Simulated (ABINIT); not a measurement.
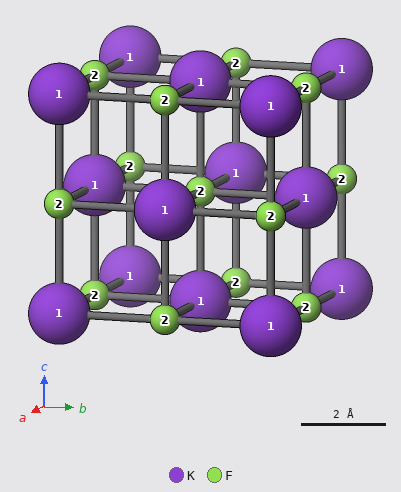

Fig. 1: The starting structure (ball-and-stick view of the cell 4 times as large as that of the calculation, set on its symmetry axes, seen slightly off an axis; atoms are numbered from 1 in the order of the input). Near neighbours in the crystal (not all of them lie inside the picture): K has 6 F at 2.67 Å; F has 6 K at 2.67 Å.

## Geometry relaxation of KF (part 1 of 2)

System: KF (Fm-3m, 2 atoms in the cell).
Method: Kohn-Sham DFT of a periodic cell, PBEsol, PseudoDojo NC SR PBEsol v0.4.1 standard, no spin polarisation (ABINIT 10.8.3).

The structure derives from an entry of the Crystallography Open Database.

**The program's output**
```
.Version 10.8.3 of ABINIT
 Symmetries : space group Fm -3 m (#225); Bravais cF (face-center cubic)
================================================================================
 Values of the parameters that define the memory need of the present run
     intxc =       0    ionmov =       2      iscf =       7    lmnmax =       6
     lnmax =       6     mgfft =      48  mpssoang =       3    mqgrid =    3001
     natom =       2  nloc_mem =       1    nspden =       1   nspinor =       1
    nsppol =       1      nsym =      48    n1xccc =    2501    ntypat =       2
    occopt =       3   xclevel =       2
       mpw =        4236          nfft =      110592          nkpt =          20
================================================================================
================================================================================

--------------------------------------------------------------------------------
------------- Echo of variables that govern the present computation ------------
--------------------------------------------------------------------------------
 -outvars: echo values of preprocessed input variables --------
            acell      1.0000000000E+00  1.0000000000E+00  1.0000000000E+00 Bohr
              amu      3.90983000E+01  1.89984032E+01
          chkprim           0
      chksymtnons           0
          dilatmx      1.08000000E+00
             ecut      4.20000000E+01 Hartree
           ecutsm      5.00000000E-01 Hartree
           ionmov           2
              ixc     -116133
         kptrlatt        7    0    0      0    7    0      0    0    7
          kptrlen      4.99831909E+01
            natom           2
            nband          12
            ngfft          48      48      48
             nkpt          20
            nstep          80
             nsym          48
            ntime          50
           ntypat           2
           occopt           3
          optcell           2
           prtden           0
        prtebands           0
           prteig           0
            prtwf           0
            rprim      0.0000000000E+00  5.0490647461E+00  5.0490647461E+00
                       5.0490647461E+00  0.0000000000E+00  5.0490647461E+00
                       5.0490647461E+00  5.0490647461E+00  0.0000000000E+00
          spgroup         225
           tolmxf      2.00000000E-05
           tolsym      1.00000000E-06
           tolvrs      1.00000000E-12
           tsmear      1.83747000E-03 Hartree
            typat      1  2
           xangst      0.0000000000E+00  0.0000000000E+00  0.0000000000E+00
                       2.6718499982E+00  2.6718499982E+00  2.6718499982E+00
            xcart      0.0000000000E+00  0.0000000000E+00  0.0000000000E+00
                       5.0490647461E+00  5.0490647461E+00  5.0490647461E+00
             xred      0.0000000000E+00  0.0000000000E+00  0.0000000000E+00
                       5.0000000000E-01  5.0000000000E-01  5.0000000000E-01
            znucl       19.00000    9.00000

================================================================================

 chkinp: Checking input parameters for consistency.

================================================================================
== DATASET  1 ==================================================================

--- !DatasetInfo
iteration_state: {dtset: 1, }
dimensions: {natom: 2, nkpt: 20, mband: 12, nsppol: 1, nspinor: 1, nspden: 1, mpw: 4236, }
cutoff_energies: {ecut:  42.0, pawecutdg:  -1.0, }
electrons: {nelect:   1.60000000E+01, charge:   0.00000000E+00, occopt:   3.00000000E+00, tsmear:   1.83747000E-03, }
meta: {optdriver: 0, ionmov: 2, optcell: 2, iscf: 7, paral_kgb: 0, }
...

 Real(R)+Recip(G) space primitive vectors, cartesian coordinates (Bohr,Bohr^-1):
 R(1)=  0.0000000  5.0490647  5.0490647  G(1)= -0.0990282  0.0990282  0.0990282
 R(2)=  5.0490647  0.0000000  5.0490647  G(2)=  0.0990282 -0.0990282  0.0990282
 R(3)=  5.0490647  5.0490647  0.0000000  G(3)=  0.0990282  0.0990282 -0.0990282
 Unit cell volume ucvol=  2.5743217E+02 bohr^3
 Angles (23,13,12)=  6.00000000E+01  6.00000000E+01  6.00000000E+01 degrees

 getcut: wavevector=  0.0000  0.0000  0.0000  ngfft=  48  48  48
         ecut(hartree)=     48.989   => boxcut(ratio)=   2.13354

--- Pseudopotential description ------------------------------------------------
- pspini: atom type   1  psp file is ./K.upf
  19.00000   9.00000  180301                  znucl, zion, pspdat
12 -116133 2 -1 2250                          pspcod,pspxc,lmax,lloc,mmax
     nproj     2     2     2

- pspini: atom type   2  psp file is ./F.upf
   9.00000   7.00000  180301                  znucl, zion, pspdat
12 -116133 2 -1 832                           pspcod,pspxc,lmax,lloc,mmax
     nproj     2     2     1

   2.11572630E+02                                ecore*ucvol(ha*bohr**3)
--------------------------------------------------------------------------------

================================================================================

=== [ionmov= 2] Broyden-Fletcher-Goldfarb-Shanno method (forces)
================================================================================

--- Iteration: ( 1/50) Internal Cycle: (1/1)
--------------------------------------------------------------------------------

---SELF-CONSISTENT-FIELD CONVERGENCE--------------------------------------------

--- !BeginCycle
iteration_state: {dtset: 1, itime: 1, icycle: 1, }
solver: {iscf: 7, nstep: 80, nline: 4, wfoptalg: 0, }
tolerances: {tolvrs: 1.00E-12, }
...

     iter   Etot(hartree)      deltaE(h)  residm     vres2
 ETOT  1  -54.561414625774    -5.456E+01 8.904E-02 7.474E+02
 ETOT  2  -54.545135995921     1.628E-02 3.685E-02 7.319E+02
 ETOT  3  -54.664762877128    -1.196E-01 3.513E-03 4.425E+01
 ETOT  4  -54.670064449372    -5.302E-03 1.355E-03 9.499E-02
 ETOT  5  -54.670065126625    -6.773E-07 5.204E-04 3.853E-02
 ETOT  6  -54.670069389118    -4.262E-06 6.926E-04 7.451E-04
 ETOT  7  -54.670069406142    -1.702E-08 3.885E-04 1.588E-04
 ETOT  8  -54.670069419774    -1.363E-08 4.947E-04 1.325E-06
 ETOT  9  -54.670069419981    -2.067E-10 2.703E-04 7.659E-09
 ETOT 10  -54.670069419983    -2.125E-12 3.112E-04 2.670E-10
 ETOT 11  -54.670069419981     1.883E-12 1.678E-04 1.185E-11
 ETOT 12  -54.670069419983    -1.563E-12 1.784E-04 2.046E-13

 At SCF step   12       vres2   =  2.05E-13 < tolvrs=  1.00E-12 =>converged.

 Cartesian components of stress tensor (hartree/bohr^3)
  sigma(1 1)=  2.48975395E-05  sigma(3 2)=  0.00000000E+00
  sigma(2 2)=  2.48975395E-05  sigma(3 1)=  0.00000000E+00
  sigma(3 3)=  2.48975395E-05  sigma(2 1)=  0.00000000E+00

--- !ResultsGS
iteration_state: {dtset: 1, itime: 1, icycle: 1, }
comment   : Summary of ground state results
lattice_vectors:
- [  0.0000000,   5.0490647,   5.0490647, ]
- [  5.0490647,   0.0000000,   5.0490647, ]
- [  5.0490647,   5.0490647,   0.0000000, ]
lattice_lengths: [   7.14046,    7.14046,    7.14046, ]
lattice_angles: [ 60.000,  60.000,  60.000, ] # degrees, (23, 13, 12)
lattice_volume:   2.5743217E+02
convergence: {deltae: -1.563E-12, res2:  2.046E-13, residm:  1.784E-04, diffor: null, }
etotal    :  -5.46700694E+01
entropy   :   0.00000000E+00
fermie    :   1.63813965E-01
cartesian_stress_tensor: # hartree/bohr^3
- [  2.48975395E-05,   0.00000000E+00,   0.00000000E+00, ]
- [  0.00000000E+00,   2.48975395E-05,   0.00000000E+00, ]
- [  0.00000000E+00,   0.00000000E+00,   2.48975395E-05, ]
pressure_GPa:  -7.3251E-01
xred      :
- [  0.0000E+00,   0.0000E+00,   0.0000E+00,  K]
- [  5.0000E-01,   5.0000E-01,   5.0000E-01,  F]
cartesian_forces: # hartree/bohr
- [ -0.00000000E+00,  -0.00000000E+00,  -0.00000000E+00, ]
- [ -0.00000000E+00,  -0.00000000E+00,  -0.00000000E+00, ]
force_length_stats: {min:   0.00000000E+00, max:   0.00000000E+00, mean:   0.00000000E+00, }
...

 Integrated electronic density in atomic spheres:
 ------------------------------------------------
 Atom  Sphere_radius  Integrated_density
    1        2.00000          6.93171367
    2        2.00000          6.99548332

---OUTPUT-----------------------------------------------------------------------

 Cartesian coordinates (xcart) [bohr]
  0.00000000000000E+00  0.00000000000000E+00  0.00000000000000E+00
  5.04906474610000E+00  5.04906474610000E+00  5.04906474610000E+00
 Reduced coordinates (xred)
  0.00000000000000E+00  0.00000000000000E+00  0.00000000000000E+00
  5.00000000000000E-01  5.00000000000000E-01  5.00000000000000E-01
 Cartesian forces (fcart) [Ha/bohr]; max,rms= 0.00000E+00 0.00000E+00 (free atoms)
 -0.00000000000000E+00 -0.00000000000000E+00 -0.00000000000000E+00
 -0.00000000000000E+00 -0.00000000000000E+00 -0.00000000000000E+00
 Gradient of E wrt nuclear positions in reduced coordinates (gred)
  0.00000000000000E+00  0.00000000000000E+00  0.00000000000000E+00
  0.00000000000000E+00  0.00000000000000E+00  0.00000000000000E+00
 Scale of Primitive Cell (acell) [bohr]
  1.00000000000000E+00  1.00000000000000E+00  1.00000000000000E+00
 Real space primitive translations (rprimd) [bohr]
  0.00000000000000E+00  5.04906474610000E+00  5.04906474610000E+00
  5.04906474610000E+00  0.00000000000000E+00  5.04906474610000E+00
  5.04906474610000E+00  5.04906474610000E+00  0.00000000000000E+00
 Unitary Cell Volume (ucvol) [Bohr^3]=  2.57432168626261E+02
 Angles (23,13,12)= [degrees]
  6.00000000000000E+01  6.00000000000000E+01  6.00000000000000E+01
 Lengths [Bohr]
  7.14045584123449E+00  7.14045584123449E+00  7.14045584123449E+00
 Stress tensor in cartesian coordinates (strten) [Ha/bohr^3]
  2.48975394852818E-05  0.00000000000000E+00  0.00000000000000E+00
  0.00000000000000E+00  2.48975394852823E-05  0.00000000000000E+00
  0.00000000000000E+00  0.00000000000000E+00  2.48975394852823E-05
 Total energy (etotal) [Ha]= -5.46700694199826E+01

--- Iteration: ( 2/50) Internal Cycle: (1/1)
--------------------------------------------------------------------------------

---SELF-CONSISTENT-FIELD CONVERGENCE--------------------------------------------

--- !BeginCycle
iteration_state: {dtset: 1, itime: 2, icycle: 1, }
solver: {iscf: 7, nstep: 80, nline: 4, wfoptalg: 0, }
tolerances: {tolvrs: 1.00E-12, }
...

     iter   Etot(hartree)      deltaE(h)  residm     vres2
 ETOT  1  -54.669983348027    -5.467E+01 9.996E-05 7.251E-01
 ETOT  2  -54.669940858413     4.249E-05 5.369E-05 8.959E-01
 ETOT  3  -54.670082016794    -1.412E-04 2.836E-05 1.104E-02
 ETOT  4  -54.670083097845    -1.081E-06 2.798E-05 6.702E-04
 ETOT  5  -54.670083114403    -1.656E-08 1.478E-05 4.531E-05
 ETOT  6  -54.670083120950    -6.546E-09 1.434E-05 3.898E-07
 ETOT  7  -54.670083120993    -4.289E-11 7.829E-06 2.897E-09
 ETOT  8  -54.670083120994    -1.840E-12 7.342E-06 1.179E-10
 ETOT  9  -54.670083120998    -3.368E-12 4.121E-06 1.297E-12
 ETOT 10  -54.670083120993     4.711E-12 3.764E-06 2.053E-15

 At SCF step   10       vres2   =  2.05E-15 < tolvrs=  1.00E-12 =>converged.

 Cartesian components of stress tensor (hartree/bohr^3)
  sigma(1 1)=  2.26354452E-05  sigma(3 2)=  0.00000000E+00
  sigma(2 2)=  2.26354452E-05  sigma(3 1)=  0.00000000E+00
  sigma(3 3)=  2.26354452E-05  sigma(2 1)=  0.00000000E+00

--- !ResultsGS
iteration_state: {dtset: 1, itime: 2, icycle: 1, }
comment   : Summary of ground state results
lattice_vectors:
- [  0.0000000,   5.0452935,   5.0452935, ]
- [  5.0452935,   0.0000000,   5.0452935, ]
- [  5.0452935,   5.0452935,   0.0000000, ]
lattice_lengths: [   7.13512,    7.13512,    7.13512, ]
lattice_angles: [ 60.000,  60.000,  60.000, ] # degrees, (23, 13, 12)
lattice_volume:   2.5685575E+02
convergence: {deltae:  4.711E-12, res2:  2.053E-15, residm:  3.764E-06, diffor: null, }
etotal    :  -5.46700831E+01
entropy   :   0.00000000E+00
fermie    :   1.63855334E-01
cartesian_stress_tensor: # hartree/bohr^3
- [  2.26354452E-05,   0.00000000E+00,   0.00000000E+00, ]
- [  0.00000000E+00,   2.26354452E-05,   0.00000000E+00, ]
- [  0.00000000E+00,   0.00000000E+00,   2.26354452E-05, ]
pressure_GPa:  -6.6596E-01
xred      :
- [  0.0000E+00,   0.0000E+00,   0.0000E+00,  K]
- [  5.0000E-01,   5.0000E-01,   5.0000E-01,  F]
cartesian_forces: # hartree/bohr
- [ -0.00000000E+00,  -0.00000000E+00,  -0.00000000E+00, ]
- [ -0.00000000E+00,  -0.00000000E+00,  -0.00000000E+00, ]
force_length_stats: {min:   0.00000000E+00, max:   0.00000000E+00, mean:   0.00000000E+00, }
...

 Integrated electronic density in atomic spheres:
 ------------------------------------------------
 Atom  Sphere_radius  Integrated_density
    1        2.00000          6.95181505
    2        2.00000          7.00831403

---OUTPUT-----------------------------------------------------------------------

 Cartesian coordinates (xcart) [bohr]
  0.00000000000000E+00  0.00000000000000E+00  0.00000000000000E+00
  5.04529346743360E+00  5.04529346743360E+00  5.04529346743360E+00
 Reduced coordinates (xred)
  0.00000000000000E+00  0.00000000000000E+00  0.00000000000000E+00
  5.00000000000000E-01  5.00000000000000E-01  5.00000000000000E-01
 Cartesian forces (fcart) [Ha/bohr]; max,rms= 0.00000E+00 0.00000E+00 (free atoms)
 -0.00000000000000E+00 -0.00000000000000E+00 -0.00000000000000E+00
 -0.00000000000000E+00 -0.00000000000000E+00 -0.00000000000000E+00
 Gradient of E wrt nuclear positions in reduced coordinates (gred)
  0.00000000000000E+00  0.00000000000000E+00  0.00000000000000E+00
  0.00000000000000E+00  0.00000000000000E+00  0.00000000000000E+00
 Scale of Primitive Cell (acell) [bohr]
  7.13512244779698E+00  7.13512244779698E+00  7.13512244779698E+00
 Real space primitive translations (rprimd) [bohr]
  0.00000000000000E+00  5.04529346743360E+00  5.04529346743360E+00
  5.04529346743360E+00  0.00000000000000E+00  5.04529346743360E+00
  5.04529346743360E+00  5.04529346743360E+00  0.00000000000000E+00
 Unitary Cell Volume (ucvol) [Bohr^3]=  2.56855750899738E+02
 Angles (23,13,12)= [degrees]
  6.00000000000000E+01  6.00000000000000E+01  6.00000000000000E+01
 Lengths [Bohr]
  7.13512244779698E+00  7.13512244779698E+00  7.13512244779698E+00
 Stress tensor in cartesian coordinates (strten) [Ha/bohr^3]
  2.26354451721470E-05  0.00000000000000E+00  0.00000000000000E+00
  0.00000000000000E+00  2.26354451721461E-05  0.00000000000000E+00
  0.00000000000000E+00  0.00000000000000E+00  2.26354451721479E-05
 Total energy (etotal) [Ha]= -5.46700831209932E+01

 Difference of energy with previous step (new-old):
           Absolute (Ha)=-1.37010E-05
           Relative     =-2.50613E-07

--- Iteration: ( 3/50) Internal Cycle: (1/1)
--------------------------------------------------------------------------------

---SELF-CONSISTENT-FIELD CONVERGENCE--------------------------------------------

--- !BeginCycle
iteration_state: {dtset: 1, itime: 3, icycle: 1, }
solver: {iscf: 7, nstep: 80, nline: 4, wfoptalg: 0, }
tolerances: {tolvrs: 1.00E-12, }
...
```

The PBEsol cell relaxation behind this (2 atoms in its input) took 2.2 min of wall time on one thread of Arm Neoverse V1. The command was `abinit run.abi > log 2>&1`. The host was shared, so the time is rough.
